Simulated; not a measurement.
# Energy of LiNbO$_{3}$ along a strain of the cell

System: LiNbO$_{3}$ (R-3c, 10 atoms in the cell).
Method: DFT LDA, scalar-relativistic, plane waves, PAW, PAW set soft_1, no spin polarisation.

The 7 runs differ only in the geometry, by a strain of the cell at fixed fractional positions. Against run 4, the strain is εzz = η. The structure derives from an entry of the Crystallography Open Database.

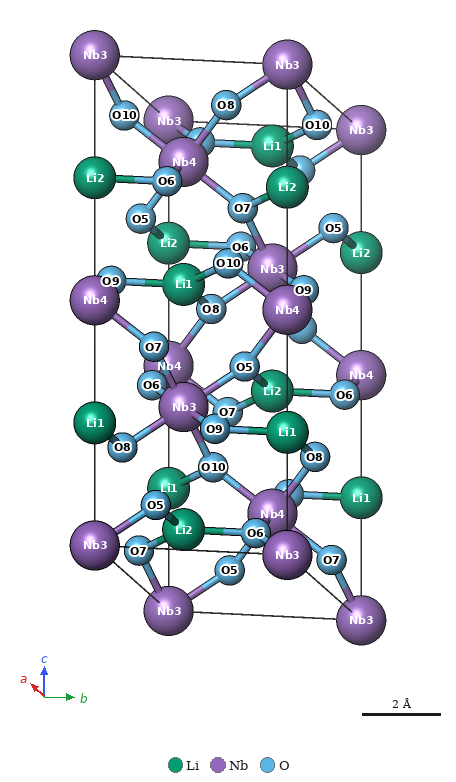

Figure 1. The structure of run 4 (ball-and-stick view of the cell 3 times as large as that of the calculation, set on its symmetry axes, seen at an oblique angle; atoms are numbered from 1 in the order of the input).

## Input of run 4
```yaml
crystal:
  lattice:
    - [2.50245, 1.4447901812, 4.5187739587]
    - [-2.50245, 1.4447901812, 4.5187739587]
    - [0.0, -2.8895803623, 4.5187739587]
  atoms:
    - { symbol: Li, position: [0.25, 0.25, 0.25] }
    - { symbol: Li, position: [0.75, 0.75, 0.75] }
    - { symbol: Nb, position: [0.0, 0.0, 0.0] }
    - { symbol: Nb, position: [0.5, 0.5, 0.5] }
    - { symbol: O, position: [0.1254179676, 0.3745820324, 0.75] }
    - { symbol: O, position: [0.75, 0.1254179676, 0.3745820324] }
    - { symbol: O, position: [0.3745820324, 0.75, 0.1254179676] }
    - { symbol: O, position: [0.8745820324, 0.6254179676, 0.25] }
    - { symbol: O, position: [0.25, 0.8745820324, 0.6254179676] }
    - { symbol: O, position: [0.6254179676, 0.25, 0.8745820324] }
basis:
  ecutwfc: 520.0
kpoints:
  mp_grid: { grid: [6, 6, 6] }
hamiltonian:
  xc: lda
  pseudopotentials: { kind: paw, paw: { folder: soft_1 } }
scf:
  occupations: { method: gaussian, width: 0.05 }
output:
  forces: true
  stress: true
  eigenvalues: true
```

Command:
```bash
dft run input.yaml --threads 2 --pin off --max-ram 4096MiB --backend cpu --events-out ev --progress --plain --runs-dir out
```

Lattice vectors (Å) and fractional positions of run 4:
```
   2.502450    1.444790    4.518774
  -2.502450    1.444790    4.518774
   0.000000   -2.889580    4.518774
Li  0.250000  0.250000  0.250000
Li  0.750000  0.750000  0.750000
Nb  0.000000  0.000000  0.000000
Nb  0.500000  0.500000  0.500000
O   0.125418  0.374582  0.750000
O   0.750000  0.125418  0.374582
O   0.374582  0.750000  0.125418
O   0.874582  0.625418  0.250000
O   0.250000  0.874582  0.625418
O   0.625418  0.250000  0.874582
```

Run 6 differs from it as follows:
```diff
-    - [2.50245, 1.4447901812, 4.5187739587]
-    - [-2.50245, 1.4447901812, 4.5187739587]
-    - [0.0, -2.8895803623, 4.5187739587]
+    - [2.50245, 1.4447901812, 4.6694]
+    - [-2.50245, 1.4447901812, 4.6694]
+    - [0.0, -2.8895803622, 4.6694]
```

## Results, with one run withheld

| run | strain parameter η (%) | free energy per atom, from the lowest run given (meV) | pressure (GPa) | gap on the mesh (eV) |
| --- | --- | --- | --- | --- |
| 1 | −5.0000 | 65.25 | 28.04 | 2.88 |
| 2 | −3.3337 | 38.52 | 22.47 | 2.87 |
| 3 | −1.6665 | 18.97 | 17.29 | 2.84 |
| 4 | 0.0000 | 6.25 | 12.49 | 2.76 |
| 5 | 1.6670 | 0.00 | 8.03 | 2.67 |
| 6 | 3.3333 | ? | ? | ? |
| 7 | 4.9997 | 5.57 | 0.08 | 2.49 |

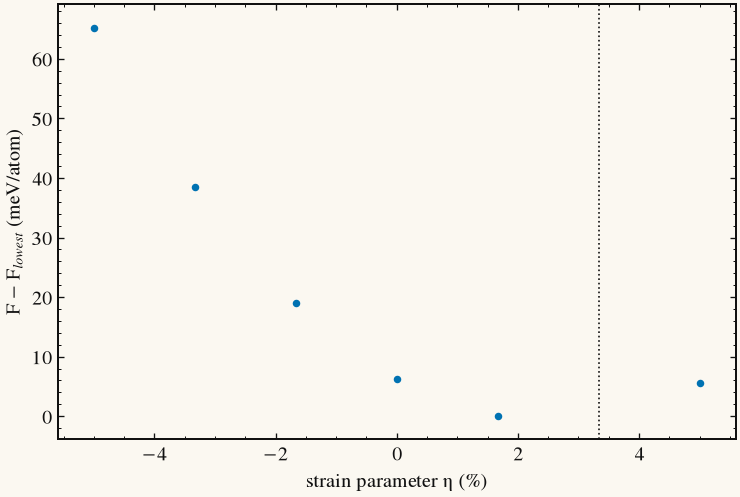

Figure 2. Free energy per atom of the runs given; the dotted line marks run 6.

Fit the runs given and predict run 6.

A cubic polynomial in the coordinate, fitted to the 6 runs given, misses them by at most 0.01 meV per atom. With x = η + 0.5556, it reads F = 9.7501 − 6.9624 x + 1.1874 x² − 0.012527 x³ (meV per atom). At run 6 it gives −0.11 meV per atom, and the run itself gives −0.12. The fit has its minimum at η = 2.5265 %. The gap on the mesh goes, without turning, from 2.88 eV in run 1 to 2.49 eV in run 7; run 6 has 2.58 eV. These are gaps of this functional on this mesh, which can miss the band edges; they aren't the measured gap.

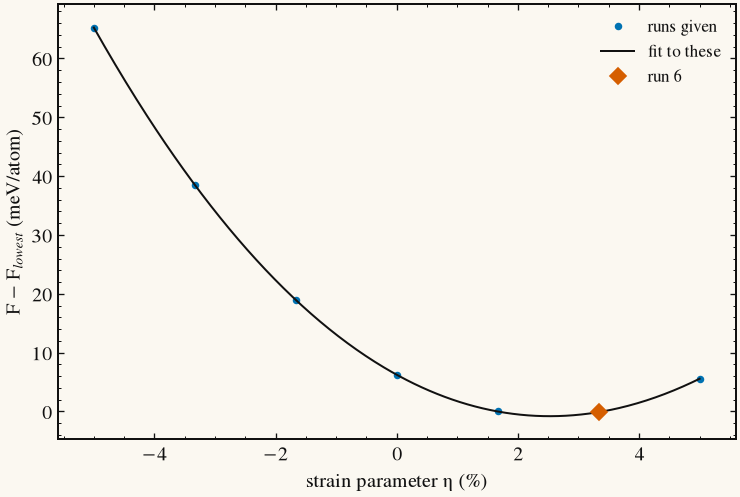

Figure 3. The fit and the withheld run.

## Output, shortened to warnings, some set-up lines, iterations and results (run 6)
```
Warning: [file] the record states the generating functional pbe (its physics header spells it `PBE`), which answers neither for hamiltonian.xc's functional nor for the lda family's — results may be inconsistent (PPs are generated against a specific XC)
Warning: [file] the record states the generating functional pbe (its physics header spells it `PBE`), which answers neither for hamiltonian.xc's functional nor for the lda family's — results may be inconsistent (PPs are generated against a specific XC)
Warning: [file] the record states the generating functional pbe (its physics header spells it `PBE`), which answers neither for hamiltonian.xc's functional nor for the lda family's — results may be inconsistent (PPs are generated against a specific XC)
Basis set: ecut = 520 eV, 2735 PW (Γ)
Symmetry: 12 space group operations
k-points: 32 of 216
Initial density: superposition of atomic densities (chi_scale 0.1, normalization cell, long waves kept (reshape's long-wave potential 0.00 eV rms))
[...]
SCF iter   1: F=—  HF=-12633.199696 eV  |F-HF|=—  |Δ(HF+E_count)|=         —  Δρ=9.64e-2  dr2=9.45e0  ethr=3.10e-3  ⟨swp⟩=6.1  Hψ=5716  notcnv=0  defer=2
SCF iter   2: F=—  HF=-12631.361197 eV  |F-HF|=—  |Δ(HF+E_count)|=    1.84e0  Δρ=4.63e-2  dr2=8.59e-1  ethr=3.10e-3  ⟨swp⟩=3.0  Hψ=2714  notcnv=0  defer=116
SCF iter   3: F=—  HF=-12631.199528 eV  |F-HF|=—  |Δ(HF+E_count)|=   1.62e-1  Δρ=2.17e-2  dr2=2.39e-1  ethr=1.26e-3  ⟨swp⟩=3.0  Hψ=2252  notcnv=0  defer=116
SCF iter   4: F=—  HF=-12631.161393 eV  |F-HF|=—  |Δ(HF+E_count)|=   3.81e-2  Δρ=8.56e-3  dr2=3.52e-2  ethr=3.52e-4  ⟨swp⟩=2.0  Hψ=1496  notcnv=0  defer=116
SCF iter   5: F=—  HF=-12631.155568 eV  |F-HF|=—  |Δ(HF+E_count)|=   5.82e-3  Δρ=1.54e-3  dr2=1.40e-3  ethr=5.17e-5  ⟨swp⟩=2.9  Hψ=2524  notcnv=0  defer=84
SCF iter   6: F=—  HF=-12631.155357 eV  |F-HF|=—  |Δ(HF+E_count)|=   2.11e-4  Δρ=1.79e-4  dr2=1.83e-5  ethr=2.06e-6  ⟨swp⟩=2.1  Hψ=2320  notcnv=0  defer=84
SCF iter   7: F=—  HF=-12631.155518 eV  |F-HF|=—  |Δ(HF+E_count)|=   1.61e-4  Δρ=2.08e-5  dr2=2.78e-7  ethr=2.70e-8  ⟨swp⟩=2.9  Hψ=2445  notcnv=0  defer=84
SCF iter   8: F=-12631.155518 eV  HF=-12631.155518 eV  |F-HF|=1.53e-10  |Δ(HF+E_count)|=   2.46e-8  Δρ=2.37e-6  dr2=6.37e-9  ethr=1.47e-10  ⟨swp⟩=9.6  Hψ=5551  notcnv=0
SCF 1 converged in 8 iterations: F = -12631.155518 eV  dr2 = 6.37e-9
SCF converged after 8 iterations
Free energy (F): -12631.155518 eV
Harris-Foulkes:  -12631.155518 eV  (|F-HF|=1.53e-10)
Internal energy: -12631.155518 eV  (E = F + TS)
E sigma→0 (E₀):  -12631.155518 eV
Fermi energy:    8.951847 eV
--- Per-component energies (eV) ---
  E_band       = -497.103652
  E_kinetic    = 1794.333538
  E_local      = -4084.384179  (includes V_loc(G=0)·N_el)
  E_nonlocal   = 475.129010
  E_hartree    = 1413.453594
  E_xc         = -772.882334
  E_vxc        = -971.111031  (∫ρ·V_xc dr)
  E_paw        = -6898.479384  (= ΣΔE_a)
  E_vpaw       = -537.979294  (= ΣTr[D̂ρ^β])
  E_aug_tail   = 0.001468  (compensation charges beyond the density's cutoff)
  E_ewald      = -4559.760146
  E_core_change = 1.432916  (= ΣΔE_core)
  E_smearing   = -0.000000  (= −TS)
  E_closure    = 0.000000  (closes the sum)
  Σ components = -12631.155518   (vs F -12631.155518, Δ=0.00e0)
--- Forces (eV/Å), atoms counted from 1 ---
  atom   1  Li    -0.00000000    -0.00000000     0.00000000
  atom   2  Li     0.00000000     0.00000000    -0.00000000
  atom   3  Nb     0.00000000     0.00000000    -0.00000000
  atom   4  Nb     0.00000000     0.00000000     0.00000000
  atom   5  O     -0.18082299     0.00000000    -0.00000000
  atom   6  O      0.09041150    -0.15659731     0.00000000
  atom   7  O      0.09041150     0.15659731    -0.00000000
  atom   8  O      0.18082299    -0.00000000     0.00000000
  atom   9  O     -0.09041150     0.15659731    -0.00000000
  atom  10  O     -0.09041150    -0.15659731     0.00000000
  max |Σ_I F_I| component: 2.78e-17 eV/Å
--- Stress (GPa, compression-positive) ---
        7.245427      -0.000000       0.000000
       -0.000000       7.245427      -0.000000
        0.000000      -0.000000      -2.782823
  P = ⅓ Tr σ = 3.9027 GPa (39.027 kbar)
```

Warnings of the run: the PAW datasets were made with another functional.

Cost: 7 timed runs behind this (LDA single point; inputs of 10 atoms) took 9.9 to 11 s of wall time each (median 10 s), on 2 threads of Arm Neoverse N1. The hosts were shared, so the times are rough. The program was a development build.
